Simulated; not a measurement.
# Magnons of EuMg

EuMg in the orthorhombic space group Pmma; a = 5.851 Å, b = 4.105 Å and c = 5.853 Å. Magnons computed with PBEsol with a Hubbard term (U − J = 6.0 eV on Eu, a chosen value on which the result depends), from exchange couplings between the atomic moments.

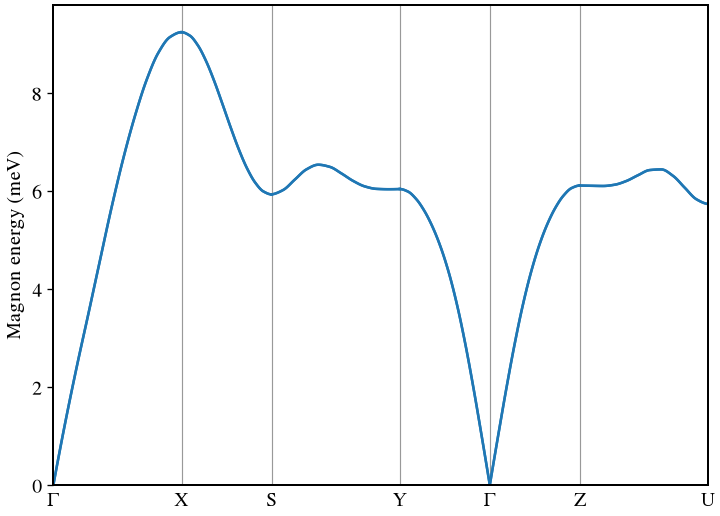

The order computed is antiferromagnetic, with moments of 7.06 μB on Eu. Of the magnetic orders that were compared for this material it has the lowest energy; the real crystal may still order differently. Two branches, one for each magnetic atom of the cell and coinciding, reach up to 9.2 meV, at X. From Γ towards X the energy starts out roughly in proportion to the wavevector, as it should in an antiferromagnet. The calculation is adiabatic: no gap from magnetic anisotropy, and no damping, which in a metal can wash out the upper branches.

The structure is taken as given: this run doesn't tell whether it is the form that the compound takes at room conditions.

Cost of the run (SCF, exchange couplings and bands, from a saved state, PBEsol+U, spin-polarised, EuMg, 4 atoms, k-mesh 8×10×8, cutoff 420 eV): 32 min of wall time on 4 threads of Arm Neoverse V1, shared host. The earlier runs whose files it reads are not counted.
